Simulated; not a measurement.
**TiCo: from a guess to a relaxed structure**

Aim: relax a trial structure of TiCo and see where it ends.

Computed with an electronic-structure code (DFT PBE, scalar-relativistic, plane waves, PAW, unless a step's input says otherwise).

### 1 Starting point

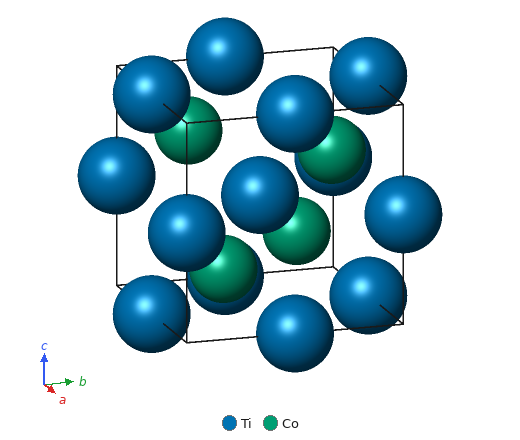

The starting structure, seen slightly off an axis (titanium blue, cobalt teal). The cell drawn here is the conventional one.

Structure file:

```
CELL_PARAMETERS angstrom
0.00000 2.42902 2.42902
2.42902 0.00000 2.42902
2.42902 2.42902 0.00000
ATOMIC_POSITIONS crystal
Ti 0.50000 0.50000 0.50000
Co 0.25000 0.25000 0.25000
```

A structure generator made this guess: species swapped into a database cell of ZnTe (F-43m, No. 216), with Ti on the Zn sites and Co on the Te sites. Its size is a rough estimate.

### 2 Probe: one point on a coarse mesh

input.yaml

```yaml
crystal:
  lattice:
    - [0.0, 2.42902084, 2.42902084]
    - [2.42902084, 0.0, 2.42902084]
    - [2.42902084, 2.42902084, 0.0]
  atoms:
    - { symbol: Ti, position: [0.5, 0.5, 0.5] }
    - { symbol: Co, position: [0.25, 0.25, 0.25], spin: 3.0 }
basis:
  ecutwfc: 420
kpoints:
  mp_grid: { grid: [6, 6, 6] }
hamiltonian:
  xc: pbe
scf:
  occupations: { method: gaussian, width: 0.1 }
  lower_state_search: "off"
output:
  forces: true
  stress: true
  eigenvalues: true
  populations: true
magnetization:
  spin_polarized: true
```

Started as:

```bash
> dft run input.yaml --threads 1 --pin off --max-ram 2560MiB --backend cpu --events-out ev --progress --plain --runs-dir out
```

What it wrote (excerpt; [...] marks lines left out):

```text
[...]
SCF converged after 24 iterations
Magnetization: 0.3454 μB (14.6727 up, 14.3273 down)
Absolute magnetization: 0.3471 μB (∫|ρ↑−ρ↓|, with the PAW one-centre terms)
Spin contamination: 0.0008 ħ² per cell (⟨S²⟩ above its minimum at these occupations)
Per-site moments (μB) at R_I (Å): [(0.1490298423494912, 0.8677324234267494), (0.04282091963654339, 0.8677324234267494)]
Free energy (F): -7623.182352 eV
[...]
E sigma→0 (E₀):  -7623.172541 eV
Entropy (-TS):   -0.019621 eV (-9.811 meV/atom)
Fermi energy:    14.703216 eV
[...]
--- Forces (eV/Å), atoms counted from 1 ---
  atom   1  Ti     0.00000000    -0.00000000    -0.00000000
  atom   2  Co    -0.00000000     0.00000000     0.00000000
[...]
--- Stress (GPa, compression-positive) ---
       39.109377      -0.000000       0.000000
        0.000000      39.109377      -0.000000
        0.000000      -0.000000      39.109377
  P = ⅓ Tr σ = 39.1094 GPa (391.094 kbar)
--- Band table (eV; the first three rows and the last of 32) ---
  k-point 0 ↑: bands = ["-79.8750", "-43.2770", "-43.2770", "-43.2770", "-41.6208", "-17.9667", "-17.9667", "-17.9667", "8.2865", "12.1104", "12.1104", "12.7618", "12.7618", "12.7618", "15.6373", "15.6373", "15.6373", "18.2876", "18.2876", "28.7563"]
[...]
--- Löwdin populations: 2 sites ---
  site symbol       q [e]    m [muB]
     0     Ti     11.7730     0.2825
     1     Co     17.0554     0.0428
  spilling = 0.005919 (of n_electrons = 29.000000)
```

It took 6.5 s on 1 thread of Intel Xeon at 2.70GHz, shared host; peak memory 0.33 GiB.

Site by site:

```csv
atom,moment in the atom's sphere (μB),Löwdin electrons
Ti1,0.15,11.77
Co2,0.04,17.06
```

The Löwdin counts miss 0.17 of the 29 electrons, which the atomic orbitals do not span, so they are no charges.

Read-out: pressure 39.1 GPa, largest force 0.00 eV/Å, gap on this mesh none (metal). A cheap, loose relaxation comes first.

### 3 A loose first relaxation

Changes to input.yaml since step 2:

```diff
@@ -24 +24,6 @@
   spin_polarized: true
+relax:
+  adjacent_minimum: "off"
+  f_tol: 0.04
+  max_steps: 70
+  cell: { stress_tol: 0.4 }
```

Started as:

```bash
> dft run input.yaml --threads 1 --pin off --max-ram 2560MiB --backend cpu --events-out ev --progress --plain --runs-dir out
```

What it wrote:

```text
Warning: RAYON_NUM_THREADS=1 ignored (pool sized by the plan → 1); use --threads N
Engine: dft, x86_64-unknown-linux-gnu
Pseudopotentials: kind: paw
Pseudopotential: Ti, paw, valence charge 12, recommended cutoff 420 eV (normal), Ti.paw
Pseudopotential: Co, paw, valence charge 17, recommended cutoff 420 eV (normal), Co.paw
Functional definition: PBE
  parameter kappa = 0.804
  parameter beta = 0.06672455060314922
  exchange = pbe_x(kappa = kappa, mu = beta*pi^2/3)
  correlation = pbe_c(beta = beta)
Crystal: 2 atoms, lattice volume = 28.663 Å³
Basis set: ecut = 420 eV, 537 PW (Γ), exchange–correlation on 48×48×48 points (8 copies of the dense FFT grid, shifted against one another)
Bands: 20, of which v1, the nominal top of the filled ones, is band 15 counted from 1 (14 counted from 0)
Symmetry: 24 space group operations
Space group: F-43m (ITA 216), of the structure as read, at distance tolerance 3.1e-5 Å
Magnetic group: BNS 216.74 (UNI 1576), of the structure as read, at distance tolerance 3.1e-5 Å
k-points: 16 of 216 (time reversal used)
Non-local potential: Ti, projectors of the file, l = 0: 3, l = 1: 2, l = 2: 3, l = 3: 1
Non-local potential: Co, projectors of the file, l = 0: 3, l = 1: 2, l = 2: 3, l = 3: 1
PAW form: soft (Blöchl's): semilocal exchange-correlation on the pseudo side does not see the compensation charge
PAW one-centre angular grid: Ti, 590 points (default); XC on 64 Gauss nodes
PAW one-centre angular grid: Co, 590 points (default); XC on 64 Gauss nodes
Initial density: superposition of atomic densities (chi_scale 0.1, normalization cell)
Starting moments: Σ|m| = 3 μB on 1 of 2 sites
Initial wavefunctions: pseudopotential atomic-orbital guess
Functional: x = pbe(κ = 0.804, μ = 0.2195149727645171), c = pbe(β = 0.06672455060314922)
SCF iter   1: F=—  HF=-7623.394297 eV  |F-HF|=—  |Δ(HF+E_count)|=         —  Δρ=3.09e-1 (↑9.04e-2 ↓3.09e-1)  dr2=1.47e1  dr2_m=9.79e0  M=0.743 μB ∫|m|=0.753 μB  β_m=0.30  ethr=3.10e-3  ⟨swp⟩=4.7  Hψ=2490  notcnv=0
preconditioner: auto → Kerker (q_TF=auto, 2.734 Å⁻¹)  [metal: Δε(μ)=0.068 eV  Ē_g=6.483 eV  σ=0.100 eV  W_gap=0.37  n_scr=14 (ndim 8)  ℏωp=25.0 eV  f_vac=0.000  D(μ)=1.27/eV (n_scr^D=14)]
spin=Collinear: Kerker preconditioning applied to the charge; magnetization (m = ρ↑ − ρ↓) channel mixes plain (no charge-response kernel on spin).
SCF iter   2: F=—  HF=-7622.707139 eV  |F-HF|=—  |Δ(HF+E_count)|=   6.87e-1  Δρ=2.23e-1 (↑2.23e-1 ↓7.34e-2)  dr2=7.38e0  dr2_m=4.53e0  M=0.977 μB ∫|m|=1.800 μB  β_m=0.30  ethr=3.10e-3  ⟨swp⟩=3.0  Hψ=1631  notcnv=0  defer=32
SCF iter   3: F=—  HF=-7622.252582 eV  |F-HF|=—  |Δ(HF+E_count)|=   4.55e-1  Δρ=1.93e-1 (↑1.43e-1 ↓1.93e-1)  dr2=1.43e0  dr2_m=7.28e0  M=0.820 μB ∫|m|=1.153 μB  β_m=0.30  ethr=3.10e-3  ⟨swp⟩=2.3  Hψ=1226  notcnv=0  defer=31
SCF iter   4: F=—  HF=-7622.427905 eV  |F-HF|=—  |Δ(HF+E_count)|=   1.75e-1  Δρ=2.03e-1 (↑2.03e-1 ↓6.67e-2)  dr2=8.17e0  dr2_m=3.82e0  M=0.977 μB ∫|m|=2.014 μB  β_m=0.30  ethr=3.10e-3  ⟨swp⟩=2.2  Hψ=1035  notcnv=0  defer=32
SCF iter   5: F=—  HF=-7622.080056 eV  |F-HF|=—  |Δ(HF+E_count)|=   3.48e-1  Δρ=1.62e-1 (↑1.62e-1 ↓1.30e-1)  dr2=3.47e-1  dr2_m=5.56e0  M=0.828 μB ∫|m|=1.578 μB  β_m=0.30  ethr=3.10e-3  ⟨swp⟩=2.0  Hψ=1022  notcnv=0  defer=31
SCF iter   6: F=—  HF=-7622.430901 eV  |F-HF|=—  |Δ(HF+E_count)|=   3.51e-1  Δρ=1.26e-1 (↑1.26e-1 ↓1.15e-1)  dr2=3.47e-2  dr2_m=3.79e0  M=0.768 μB ∫|m|=1.299 μB  β_m=0.30  ethr=1.20e-3  ⟨swp⟩=1.9  Hψ=745  notcnv=0  defer=32
Mixer restart at iter 6: flushing history
spin-set hold released at iteration 6 (the charge has settled, or the pull on large starting moments outlasts its swing): the magnetisation degrees of freedom join the quasi-Newton model from the next iteration; the mixer history was flushed
SCF iter   7: F=—  HF=-7622.672078 eV  |F-HF|=—  |Δ(HF+E_count)|=   2.41e-1  Δρ=1.07e-1 (↑9.40e-2 ↓1.07e-1)  dr2=4.77e-2  dr2_m=2.64e0  M=0.711 μB ∫|m|=1.061 μB  β_m=0.53  ethr=1.20e-4  ⟨swp⟩=1.6  Hψ=827  notcnv=0  defer=32
SCF iter   8: F=—  HF=-7624.392329 eV  |F-HF|=—  |Δ(HF+E_count)|=    1.72e0  Δρ=1.71e-1 (↑1.71e-1 ↓1.50e-1)  dr2=2.30e1  dr2_m=3.85e-2  M=0.580 μB ∫|m|=0.739 μB  β_m=0.19  ethr=1.20e-4  ⟨swp⟩=3.2  Hψ=1638  notcnv=0  defer=32  recentre
SCF iter   9: F=—  HF=-7623.020267 eV  |F-HF|=—  |Δ(HF+E_count)|=    1.37e0  Δρ=5.76e-2 (↑5.27e-2 ↓5.76e-2)  dr2=1.39e-2  dr2_m=7.99e-1  M=0.507 μB ∫|m|=0.632 μB  β_m=0.38  ethr=1.20e-4  ⟨swp⟩=3.1  Hψ=1667  notcnv=0  defer=32
SCF iter  10: F=—  HF=-7623.180181 eV  |F-HF|=—  |Δ(HF+E_count)|=   1.60e-1  Δρ=6.90e-3 (↑6.90e-3 ↓1.60e-3)  dr2=6.44e-3  dr2_m=4.11e-3  M=0.184 μB ∫|m|=0.184 μB  β_m=0.53  ethr=4.78e-5  ⟨swp⟩=2.1  Hψ=1421  notcnv=0  defer=32
SCF iter  11: F=—  HF=-7623.181431 eV  |F-HF|=—  |Δ(HF+E_count)|=   1.25e-3  Δρ=1.62e-3 (↑1.62e-3 ↓1.45e-3)  dr2=1.07e-4  dr2_m=5.81e-4  M=0.157 μB ∫|m|=0.157 μB  β_m=0.76  ethr=2.22e-5  ⟨swp⟩=1.9  Hψ=872  notcnv=0  defer=32
SCF iter  12: F=—  HF=-7623.181957 eV  |F-HF|=—  |Δ(HF+E_count)|=   5.27e-4  Δρ=8.66e-4 (↑7.74e-4 ↓8.66e-4)  dr2=2.67e-4  dr2_m=7.15e-5  M=0.176 μB ∫|m|=0.176 μB  β_m=0.75  ethr=3.70e-7  ⟨swp⟩=2.4  Hψ=1143  notcnv=0  defer=32
SCF iter  13: F=—  HF=-7623.181973 eV  |F-HF|=—  |Δ(HF+E_count)|=   1.54e-5  Δρ=5.11e-4 (↑5.11e-4 ↓4.64e-4)  dr2=3.65e-6  dr2_m=6.19e-5  M=0.184 μB ∫|m|=0.184 μB  β_m=0.88  ethr=3.70e-7  ⟨swp⟩=2.5  Hψ=958  notcnv=0  defer=32
SCF iter  14: F=—  HF=-7623.181972 eV  |F-HF|=—  |Δ(HF+E_count)|=   9.13e-7  Δρ=4.21e-4 (↑3.87e-4 ↓4.21e-4)  dr2=8.93e-7  dr2_m=4.25e-5  M=0.212 μB ∫|m|=0.212 μB  β_m=0.94  ethr=1.26e-8  ⟨swp⟩=2.6  Hψ=1116  notcnv=0  defer=32
SCF iter  15: F=—  HF=-7623.182271 eV  |F-HF|=—  |Δ(HF+E_count)|=   2.99e-4  Δρ=2.26e-4 (↑2.26e-4 ↓2.25e-4)  dr2=6.06e-6  dr2_m=1.20e-5  M=0.298 μB ∫|m|=0.298 μB  β_m=0.97  ethr=3.08e-9  ⟨swp⟩=4.2  Hψ=1708  notcnv=0  defer=32
SCF iter  16: F=—  HF=-7623.182342 eV  |F-HF|=—  |Δ(HF+E_count)|=   7.10e-5  Δρ=3.36e-4 (↑1.88e-4 ↓3.36e-4)  dr2=3.69e-5  dr2_m=9.46e-6  M=0.363 μB ∫|m|=0.363 μB  β_m=0.98  ethr=3.08e-9  ⟨swp⟩=4.3  Hψ=1689  notcnv=0  defer=32  recentre
SCF iter  17: F=—  HF=-7623.182325 eV  |F-HF|=—  |Δ(HF+E_count)|=   1.63e-5  Δρ=2.14e-4 (↑1.96e-4 ↓2.14e-4)  dr2=3.59e-7  dr2_m=1.10e-5  M=0.318 μB ∫|m|=0.318 μB  β_m=0.99  ethr=3.08e-9  ⟨swp⟩=3.0  Hψ=1304  notcnv=0  defer=32
SCF iter  18: F=—  HF=-7623.182316 eV  |F-HF|=—  |Δ(HF+E_count)|=   9.08e-6  Δρ=2.99e-4 (↑2.99e-4 ↓2.73e-4)  dr2=1.84e-6  dr2_m=2.10e-5  M=0.373 μB ∫|m|=0.374 μB  β_m=1.00  ethr=1.24e-9  ⟨swp⟩=4.1  Hψ=1647  notcnv=0  defer=32
SCF iter  19: F=—  HF=-7623.182352 eV  |F-HF|=—  |Δ(HF+E_count)|=   3.55e-5  Δρ=5.50e-5 (↑5.50e-5 ↓3.90e-5)  dr2=1.34e-6  dr2_m=1.74e-7  M=0.348 μB ∫|m|=0.349 μB  β_m=1.00  ethr=1.24e-9  ⟨swp⟩=3.0  Hψ=1294  notcnv=0  defer=32
iter 20 did not close the SCF: its close was put off for a magnetic moment that had not settled (scf_convergence_deferred on its scf_iter line)
SCF iter  20: F=-7623.182352 eV  HF=-7623.182352 eV  |F-HF|=2.78e-9  |Δ(HF+E_count)|=   8.87e-8  Δρ=1.87e-5 (↑1.73e-5 ↓1.87e-5)  dr2=4.00e-8  dr2_m=7.77e-8  M=0.343 μB ∫|m|=0.344 μB  β_m=0.99  ethr=3.45e-10  ⟨swp⟩=8.2  Hψ=3137  notcnv=0
iter 21 did not close the SCF: its close was put off for a magnetic moment that had not settled (scf_convergence_deferred on its scf_iter line)
SCF iter  21: F=-7623.182352 eV  HF=-7623.182352 eV  |F-HF|=1.86e-8  |Δ(HF+E_count)|=   8.83e-8  Δρ=1.52e-5 (↑1.52e-5 ↓9.97e-6)  dr2=3.35e-8  dr2_m=3.28e-8  M=0.344 μB ∫|m|=0.344 μB  β_m=0.83  ethr=1.38e-10  ⟨swp⟩=2.0  Hψ=1980  notcnv=0
iter 22 did not close the SCF: its close was put off for a magnetic moment that had not settled (scf_convergence_deferred on its scf_iter line)
SCF iter  22: F=-7623.182352 eV  HF=-7623.182352 eV  |F-HF|=9.46e-11  |Δ(HF+E_count)|=   4.44e-8  Δρ=6.78e-6 (↑6.78e-6 ↓5.22e-6)  dr2=3.86e-9  dr2_m=8.47e-9  M=0.345 μB ∫|m|=0.345 μB  β_m=0.92  ethr=1.15e-10  ⟨swp⟩=2.0  Hψ=1932  notcnv=0
iter 23 did not close the SCF: its close was put off for a magnetic moment that had not settled (scf_convergence_deferred on its scf_iter line)
SCF iter  23: F=-7623.182352 eV  HF=-7623.182352 eV  |F-HF|=2.27e-11  |Δ(HF+E_count)|=   1.51e-8  Δρ=1.20e-6 (↑1.20e-6 ↓9.67e-7)  dr2=9.67e-11  dr2_m=2.84e-10  M=0.345 μB ∫|m|=0.346 μB  β_m=0.96  ethr=1.33e-11  ⟨swp⟩=1.8  Hψ=1925  notcnv=0
SCF iter  24: F=-7623.182352 eV  HF=-7623.182352 eV  |F-HF|=9.09e-13  |Δ(HF+E_count)|=  5.33e-10  Δρ=7.94e-8 (↑6.02e-8 ↓7.94e-8)  dr2=3.39e-13  dr2_m=1.24e-12  M=0.345 μB ∫|m|=0.346 μB  ethr=1.00e-12  ⟨swp⟩=1.0  Hψ=1685  notcnv=0
SCF 1 converged in 24 iterations: F = -7623.182352 eV  dr2 = 3.39e-13
relax step   1: F+E_penalty+E_count = -7623.18235195 eV  Δ(F+E_penalty+E_count) = +0.000e0 eV  max|allowed force component| = 4.996e-16 eV/Å  Δτ_max = 0.0000 Å  P = +39.109 GPa  Ω = 28.663 Å³  (24 SCF iters, dr2 threshold 1.00e-7 eV, accepted)
[... from here on, the SCF cycles and remarks between the steps are left out ...]
relax step   2: F+E_penalty+E_count = -7623.86207091 eV  Δ(F+E_penalty+E_count) = -6.797e-1 eV  max|allowed force component| = 5.736e-16 eV/Å  Δτ_max = 0.0000 Å  P = +13.057 GPa  Ω = 33.063 Å³  energy of the carried Pulay correction = -2.655e-3 eV  (15 SCF iters, dr2 threshold 2.00e-7 eV, accepted)
relax step   3: F+E_penalty+E_count = -7623.98870861 eV  Δ(F+E_penalty+E_count) = -1.266e-1 eV  max|allowed force component| = 4.626e-16 eV/Å  Δτ_max = 0.0000 Å  P = +2.338 GPa  Ω = 35.811 Å³  energy of the carried Pulay correction = -4.130e-3 eV  (15 SCF iters, dr2 threshold 2.00e-7 eV, accepted)
relax step   4: F+E_penalty+E_count = -7623.99338797 eV  Δ(F+E_penalty+E_count) = -4.679e-3 eV  max|allowed force component| = 5.875e-16 eV/Å  Δτ_max = 0.0000 Å  P = +0.111 GPa  Ω = 36.472 Å³  energy of the carried Pulay correction = -4.467e-3 eV  (10 SCF iters, dr2 threshold 2.00e-7 eV, accepted)
relax step   5: F+E_penalty+E_count = -7624.02556268 eV  Δ(F+E_penalty+E_count) = -3.217e-2 eV  max|allowed force component| = 5.782e-16 eV/Å  Δτ_max = 0.0000 Å  P = +2.100 GPa  Ω = 36.472 Å³  stress off target by 2.10e0 GPa  SCF on the basis re-selected at this cell (its energy is not comparable with the rows above)  (13 SCF iters)
relax step   6: F+E_penalty+E_count = -7624.03044353 eV  Δ(F+E_penalty+E_count) = -4.881e-3 eV  max|allowed force component| = 6.060e-16 eV/Å  Δτ_max = 0.0000 Å  P = +0.495 GPa  Ω = 37.111 Å³  energy of the carried Pulay correction = -2.445e-4 eV  (13 SCF iters, dr2 threshold 2.00e-7 eV, accepted)
relax step   7: F+E_penalty+E_count = -7624.03067387 eV  Δ(F+E_penalty+E_count) = -2.303e-4 eV  max|allowed force component| = 5.551e-16 eV/Å  Δτ_max = 0.0000 Å  P = +0.032 GPa  Ω = 37.306 Å³  energy of the carried Pulay correction = -3.328e-4 eV  (12 SCF iters, dr2 threshold 2.00e-7 eV, accepted)
relax step   8: F+E_penalty+E_count = -7624.03098127 eV  Δ(F+E_penalty+E_count) = -3.074e-4 eV  max|allowed force component| = 5.274e-16 eV/Å  Δτ_max = 0.0000 Å  P = +0.019 GPa  Ω = 37.306 Å³  stress off target by 1.87e-2 GPa  SCF on the basis re-selected at this cell (its energy is not comparable with the rows above)  (7 SCF iters)
basis re-selected at this cell: Δ(F+E_penalty+E_count) = -3.074e-4 eV, ΔP = -0.013 GPa vs the last step (what re-selecting the basis moved, of the pressure what is left beyond the Pulay correction that the steps carried, after the strain that the cell walked since its last selection, with what the two solves' SCF thresholds leave and, on support functions, any second-order correction that the steps lacked; it is no measure of the basis error at this ecutwfc). The dense FFT grid was sized anew with the basis: this SCF ran on 27×27×27 points, the steps before it on 25×25×25, so part of this shift can come from that change (see relax.cell in the input reference). This SCF's stress stands 1.87e-2 GPa from its target on what of the cell is left free (relax.cell.stress_tol is 4.00e-1 GPa) and its largest allowed force component is 5.27e-16 eV/Å (relax.f_tol is 4.00e-2 eV/Å): within both
SCF converged after 7 iterations
Magnetization: 0.2398 μB (14.6199 up, 14.3801 down)
Absolute magnetization: 0.3204 μB (∫|ρ↑−ρ↓|, with the PAW one-centre terms)
Spin contamination: 0.0027 ħ² per cell (⟨S²⟩ above its minimum at these occupations)
Per-site moments (μB) at R_I (Å): [(0.14314982871875007, 0.9474051177928616), (-0.029173936876557338, 0.9474051177928616)]
Free energy (F): -7624.030981 eV
Harris-Foulkes:  -7624.030981 eV  (|F-HF|=4.58e-10)
Internal energy: -7624.012494 eV  (E = F + TS)
E sigma→0 (E₀):  -7624.021738 eV
Entropy (-TS):   -0.018487 eV (-9.243 meV/atom)
Fermi energy:    10.383685 eV
--- Per-component energies (eV) ---
  E_band       = -562.138832
  E_kinetic    = 734.839051
  E_local      = -4960.112387  (includes V_loc(G=0)·N_el)
  E_nonlocal   = 468.575789
  E_hartree    = 2098.364072
  E_xc         = -255.452571
  E_vxc        = -325.686553  (∫ρ·V_xc dr)
  E_paw        = -2571.306776  (= ΣΔE_a)
  E_vpaw       = -676.481012  (= ΣTr[D̂ρ^β])
  E_aug_tail   = 0.000201  (compensation charges beyond the density's cutoff)
  E_ewald      = -3138.919873
  E_smearing   = -0.018487  (= −TS)
  E_closure    = -0.000000  (closes the sum)
  Σ components = -7624.030981   (vs F -7624.030981, Δ=0.00e0)
--- Forces (eV/Å), atoms counted from 1 ---
  atom   1  Ti     0.00000000     0.00000000    -0.00000000
  atom   2  Co    -0.00000000     0.00000000     0.00000000
  max |Σ_I F_I| component: 6.11e-16 eV/Å
--- Stress (GPa, compression-positive) ---
        0.018696       0.000000       0.000000
        0.000000       0.018696       0.000000
        0.000000      -0.000000       0.018696
  P = ⅓ Tr σ = 0.0187 GPa (0.187 kbar)
--- Band table (eV; the first three rows and the last of 32) ---
  k-point 0 ↑: bands = ["-83.6988", "-47.0490", "-47.0490", "-47.0490", "-46.2793", "-22.5592", "-22.5592", "-22.5592", "4.8802", "8.7730", "8.7730", "9.0512", "9.0512", "9.0512", "11.2577", "11.2577", "11.2577", "13.1661", "13.1661", "22.5942"]
  k-point 1 ↑: bands = ["-83.6987", "-47.0635", "-47.0491", "-47.0491", "-46.2635", "-22.5703", "-22.5600", "-22.5600", "5.3678", "8.6452", "8.6452", "9.0649", "9.2431", "9.2431", "10.8767", "11.3306", "11.3306", "13.1207", "13.1207", "19.1834"]
  k-point 2 ↑: bands = ["-83.6987", "-47.0911", "-47.0495", "-47.0495", "-46.2335", "-22.5922", "-22.5617", "-22.5617", "6.6627", "8.6722", "8.6722", "9.1104", "9.2443", "9.2443", "10.0622", "11.6015", "11.6015", "13.0631", "13.0631", "15.7222"]
  k-point 15 ↓: bands = ["-83.7496", "-47.1546", "-47.1001", "-47.0997", "-46.0579", "-22.4402", "-22.4198", "-22.4113", "8.0755", "8.0874", "9.2117", "9.2587", "9.5716", "9.6648", "10.2916", "11.7306", "12.7912", "13.4642", "13.7361", "14.4329"]
--- Relaxed structure (6 steps of the walk, 6 accepted, 2 SCFs on fresh bases) ---
  F+E_penalty+E_count = -7624.03098127 eV   max|allowed force component| = 5.274e-16 eV/Å   (the final SCF, on the basis selected at the relaxed cell)
  cell:  # Å, volume = 37.3055 Å³
    - [-6.463611790654925e-33, 2.6520465444331536, 2.6520465444331536]
    - [2.6520465444331536, -1.5037146018037765e-32, 2.6520465444331536]
    - [2.6520465444331536, 2.6520465444331536, -1.8330030199001267e-32]
  atoms:
    - { symbol: Ti, position: [0.49999999999999994, 0.49999999999999994, 0.49999999999999994] }
    - { symbol: Co, position: [0.24999999999999997, 0.24999999999999997, 0.24999999999999997] }
--- Löwdin populations: 2 sites ---
  site symbol       q [e]    m [muB]
     0     Ti     11.6580     0.2538
     1     Co     17.1238    -0.0358
  spilling = 0.007525 (of n_electrons = 29.000000)
```

Wall time 34 s (1 thread of Intel Xeon at 2.70GHz, shared host); peak memory 0.36 GiB.

Step by step:

| step | E - E(step 1) (eV/cell) | largest force component (eV/Å) | pressure (GPa) | volume (Å³) |
| --- | --- | --- | --- | --- |
| 1 | 0.0000 | 0.0000 | 39.11 | 28.66 |
| 2 | -0.6797 | 0.0000 | 13.06 | 33.06 |
| 3 | -0.8064 | 0.0000 | 2.34 | 35.81 |
| 4 | -0.8110 | 0.0000 | 0.11 | 36.47 |
| 5 | -0.8432 | 0.0000 | 2.10 | 36.47 |
| 6 | -0.8481 | 0.0000 | 0.49 | 37.11 |
| 7 | -0.8483 | 0.0000 | 0.03 | 37.31 |
| 8 | -0.8486 | 0.0000 | 0.02 | 37.31 |

Step 1 is the start. Steps 5, 8 each repeat the geometry before them on a plane-wave basis chosen anew, so the energy can jump there without any move.

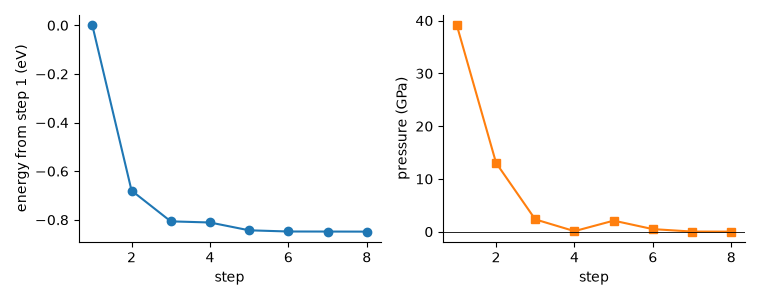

Energy and pressure along the relaxation.

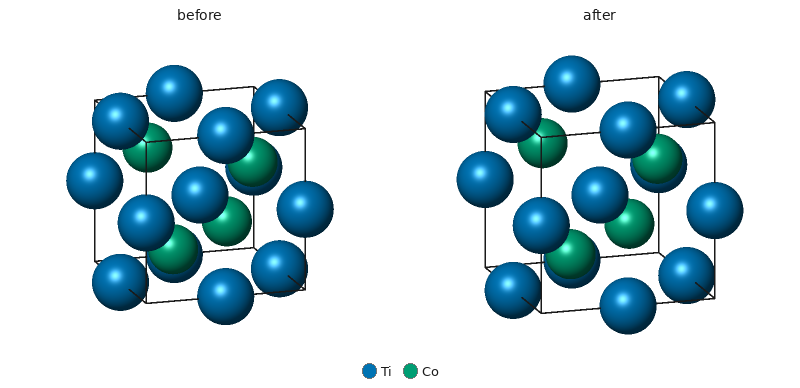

Before and after, at one scale.

Lengths and angles in the start's conventional setting:

|  | before | after | change |
| --- | --- | --- | --- |
| a (Å) | 4.858 | 5.304 | +9.2 % |
| b (Å) | 4.858 | 5.304 | +9.2 % |
| c (Å) | 4.858 | 5.304 | +9.2 % |
| volume (Å³/atom) | 14.33 | 18.65 | +30.2 % |
| shortest distance (Å) | 2.104 | 2.297 | +9.2 % |
| space group (0.01 Å) | F-43m | F-43m | same |

Forces and stress were held to the start's 24 operations: a distortion of lower symmetry was not tested.

Site by site:

```csv
atom,moment in the atom's sphere (μB),Löwdin electrons
Ti1,0.14,11.66
Co2,-0.03,17.12
```

The Löwdin counts miss 0.22 of the 29 electrons, which the atomic orbitals do not span, so they are no charges.

(Part 1 of 2 ends here.)
